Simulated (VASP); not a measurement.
# Ta2O5: X-ray absorption with a core hole, part 5 of 5

Aim: an X-ray absorption edge of Ta2O5 by the supercell core-hole method. The cell has space group P2/m, a computed entry that need not be the common form of this compound. The start is a computed cell from the Materials Project.

VASP 6.6.1, plane waves and PAW; the level of theory is named at each step.

So far. Step 4 (K edge, Wyckoff site O n, full hole): The smoothed xx curve reaches a tenth of its top at about 517 eV. Step 5 (K edge, Wyckoff site O n, half hole): The smoothed xx curve reaches a tenth of its top at about 518 eV.

**6. K edge, Wyckoff site O n, no hole (continued)**

Level of this step: supercell core-hole method, LDA, no hole; plane waves and PAW (O, Ta_pv, O) (VASP).

From OUTCAR (step 6):

```text
   NELECT =     416.0000    total number of electrons

 the core state eigenenergies are
   1-  1s   -503.4874
   2-  1s -67337.3955  2s -11563.2322  2p -10130.4033  3s  -2644.6950  3p  -2218.7363
       3d  -1722.4877  4s   -534.6598  4p   -394.9672  4d   -216.3483  4f    -18.9432
       5s    -66.9767
   3-  1s -67337.3955  2s -11563.2322  2p -10130.4033  3s  -2644.6950  3p  -2218.7363
       3d  -1722.4877  4s   -534.6598  4p   -394.9672  4d   -216.3483  4f    -18.9432
       5s    -66.9767
   4-  1s -67337.3955  2s -11563.2322  2p -10130.4033  3s  -2644.6950  3p  -2218.7363
       3d  -1722.4877  4s   -534.6598  4p   -394.9672  4d   -216.3483  4f    -18.9432
       5s    -66.9767
   5-  1s -67337.3955  2s -11563.2322  2p -10130.4033  3s  -2644.6950  3p  -2218.7363
       3d  -1722.4877  4s   -534.6598  4p   -394.9672  4d   -216.3483  4f    -18.9432
       5s    -66.9767
   6-  1s -67337.3955  2s -11563.2322  2p -10130.4033  3s  -2644.6950  3p  -2218.7363
       3d  -1722.4877  4s   -534.6598  4p   -394.9672  4d   -216.3483  4f    -18.9432
       5s    -66.9767
   7-  1s -67337.3955  2s -11563.2322  2p -10130.4033  3s  -2644.6950  3p  -2218.7363
       3d  -1722.4877  4s   -534.6598  4p   -394.9672  4d   -216.3483  4f    -18.9432
       5s    -66.9767
   8-  1s -67337.3955  2s -11563.2322  2p -10130.4033  3s  -2644.6950  3p  -2218.7363
       3d  -1722.4877  4s   -534.6598  4p   -394.9672  4d   -216.3483  4f    -18.9432
       5s    -66.9767
   9-  1s -67337.3955  2s -11563.2322  2p -10130.4033  3s  -2644.6950  3p  -2218.7363
       3d  -1722.4877  4s   -534.6598  4p   -394.9672  4d   -216.3483  4f    -18.9432
       5s    -66.9767
[...]
55-  1s   -504.4158
  56-  1s   -504.4158

 E-fermi :   0.9073

 k-point     1 :       0.0000    0.0000    0.0000
  band No.  band energies     occupation
    ...
    204       0.3400      2.00000
    205       0.5457      2.00000
    206       0.5532      2.00000
    207       0.6402      2.00000
    208       0.6663      2.00000
    209       2.7403      0.00000
    210       2.7818      0.00000
    211       3.0412      0.00000
    212       3.0600      0.00000
    213       3.1763      0.00000
    ...

  Total      -47.1292447    -44.8285730    -48.6153484      0.0000000      0.0000000     -0.7037875
  in kB      -97.4280292    -92.6719608   -100.5001801      0.0000000      0.0000000     -1.4549061
  external PRESSURE =     -96.8667234 kB  Pullay stress =       0.0000000 kB

 POSITION                                       TOTAL-FORCE (eV/Angst)
 -----------------------------------------------------------------------------------
      1.08965      1.93136      5.21428         0.033723      0.000000      0.056295
      1.05158      0.00000      5.16638        -0.056915     -0.000000      0.131911
     -0.76736      0.00000     11.69534        -0.056915      0.000002      0.131910
      1.05158      3.86272      5.16638        -0.056915      0.000000      0.131911
     -0.76736      3.86272     11.69534        -0.056915     -0.000002      0.131910
      4.89299      0.00000      5.16638        -0.056915     -0.000002      0.131911
      3.07405      0.00000     11.69534        -0.056915      0.000002      0.131911
      4.89299      3.86272      5.16638        -0.056915      0.000002      0.131911
      3.07405      3.86272     11.69534        -0.056915     -0.000002      0.131911
      0.97088      0.00000      1.36258         0.056914      0.000001     -0.131911
     -0.84806      0.00000      7.89154         0.056915     -0.000001     -0.131910
      0.97088      3.86272      1.36258         0.056914     -0.000001     -0.131911
     -0.84806      3.86272      7.89154         0.056915      0.000001     -0.131910
      4.81229      0.00000      1.36258         0.056915      0.000000     -0.131911
      2.99335      0.00000      7.89154         0.056914     -0.000001     -0.131911
      4.81229      3.86272      1.36258         0.056915     -0.000000     -0.131911
      2.99335      3.86272      7.89154         0.056914      0.000001     -0.131911
     -0.72929      1.93136     11.74324         0.033723      0.000000      0.056295
      1.08965      5.79407      5.21428         0.033723      0.000000      0.056295
     -0.72929      5.79407     11.74324         0.033723      0.000000      0.056295
      4.93106      1.93136      5.21428         0.033723      0.000000      0.056295
      3.11212      1.93136     11.74324         0.033723      0.000000      0.056295
      4.93106      5.79407      5.21428         0.033723      0.000000      0.056295
      3.11212      5.79407     11.74324         0.033723      0.000000      0.056295
[...]
-----------------------------------------------------------------------------------
    total drift:                               -0.000000      0.000000      0.000001

  FREE ENERGIE OF THE ION-ELECTRON SYSTEM (eV)
  ---------------------------------------------------
  free  energy   TOTEN  =      -594.6384951201 eV

  energy  without entropy=     -594.6384951201  energy(sigma->0) =     -594.63849512

[... 9 parts as in an earlier step ...]

[... 6 further parts left out ...]
```

This step gave:

```yaml
free_energy_toten: -594.6385 eV
fermi_energy: 0.9073 eV
pressure: -9.687 GPa
```

The imaginary dielectric function times 10^5 has structure finer than the step of the table below, so its rows give means over 2 eV, whole bins alone (the curve runs from 514 to 559 eV). Peaks (eV: height): xx 521.0: 10.4, 528.5: 4.18, 541.2: 4.40, 550.4: 2.43; yy 526.1: 7.59, 529.9: 12.1; zz 520.9: 10.1, 529.3: 5.38, 537.4: 3.38, 548.7: 3.28.

Smoothed further by a Gaussian, to a width of roughly 1 to 1.2 eV in all; heights scale with one over the cell volume; the energy axis is the program's own, and the fall at its high end is where NBANDS ends. Table of imaginary dielectric function times 10^5 by photon energy; means over each step:

```csv
photon energy (eV),xx,yy,zz
516,2.5e-4,0.00918,3.5e-5
518,0.963,0.188,1.03
520,8.44,0.173,8.01
522,5.25,0.113,5.44
524,1.26,1.03,1.25
526,1.95,6.14,2.04
528,3.93,5.22,4.19
530,3.11,11.5,3.79
532,2.51,7.57,1.58
534,1.99,2.61,2.28
536,1.47,0.876,1.83
538,2.96,1.26,2.76
540,3.23,0.898,2.39
542,3.15,0.672,1.87
544,1.38,0.797,1.66
546,1.20,0.683,1.93
548,1.15,0.913,3.00
550,2.07,1.02,2.56
552,0.593,0.191,0.643
554,4.0e-4,1.4e-4,5.3e-4
```

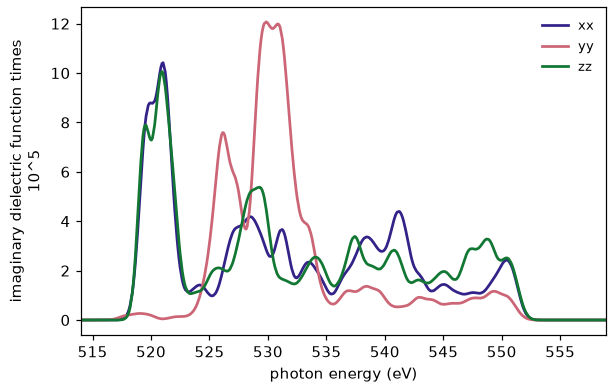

Imaginary dielectric function times 10^5, plotted against photon energy.

The smoothed xx curve reaches a tenth of its top at about 518 eV.

**7. Summary**

This step: supercell core-hole method, LDA; plane waves and PAW (VASP 6.6.1).

No new run; the numbers come from the runs before.

Core-hole runs:

```csv
site,hole,cost (core minutes)
O n,full hole,242.6
O n,half hole,235.7
O n,no hole,272.1
```

**8. Summary of results**

```json
{
  "K edge of O n, full hole": "xx reaches a tenth of its top at 517.13 eV on the program's axis; share within the next 5 eV of the next 20 eV: 36 %",
  "K edge of O n, half hole": "xx reaches a tenth of its top at 517.74 eV on the program's axis; share within the next 5 eV of the next 20 eV: 41 %",
  "K edge of O n, no hole": "xx reaches a tenth of its top at 518.38 eV on the program's axis; share within the next 5 eV of the next 20 eV: 45 %"
}
```

**Reading.** The O K edge, for light polarised along x, reaches a tenth of its top at 517.13 eV on the program's axis. That mark passes over any weaker pre-edge, and only dipole transitions enter. In the charged run (full hole) weight just under or at the onset may be a state bound to the hole or the highest filled band counted as a final state; this wasn't checked, so onset and share of that run are in doubt. In the charged run (half hole) weight just under or at the onset may be a state bound to the hole or the highest filled band counted as a final state; this wasn't checked, so onset and share of that run are in doubt. Share of the first 20 eV of absorption that lies within 5 eV of the onset: 45 % with no hole, 41 % with half hole and 36 % with full hole. One site of the element was run (Wyckoff letter n). With 56 atoms and a 2×2×2 mesh the peak shapes still carry the imprint of the mesh. The fall at the high end is where NBANDS ends. The other core electrons stay frozen, so neither the program's energy axis nor the change of TOTEN is an excitation energy; spectra are aligned at the onset when set beside measurement. The given cell is kept, although it stands at -9.7 GPa at LDA and ENCUT = 400 eV, which holds the mismatch of the given cell with this functional and any basis-set error; the relaxation of the atoms, at r2SCAN and ENCUT = 520 eV, gave +0.3 GPa. Not tabulated here, as repeats of values shown or as unfit to read for their mesh, reference level or band range: gaps (K edge, relaxation, supercell without a hole); pressures of a box with vacuum or a charge (K edge); core levels (K edge).

Measured cost of this study's runs, whether or not they are used above (VASP, Ta2O5), all on 8 MPI ranks of AMD EPYC 7R43 (Zen 3), shared host:

| run | level | atoms | k-mesh | cutoff | runs | wall time |
| --- | --- | --- | --- | --- | --- | --- |
| relaxation of atoms | r2SCAN | 7 | 6×5×3 | 520 eV | 1 | 8.8 min |
| SCF | LDA | 56 | 2×2×2 | 400 eV | 1 | 8.8 min |
| SCF and core-level spectrum, with a core hole | LDA | 56 | 2×2×2 | 400 eV | 2 | 29 to 30 min each |
| SCF and core-level spectrum | LDA | 56 | 2×2×2 | 400 eV | 1 | 34 min |

[Lines on the potential files, build, host, timing and source positions are cut from VASP's logs without a mark.]

[Logs are printed without paths, hosts, clocks, repeated set-up lines and the standing remarks that a program may print on its own settings, such as how far it seeks lower states.]

[Hosts, paths, dates, database ids (printed as entryN), source tags and the programs' standing remarks are cut or masked in the printed files.]
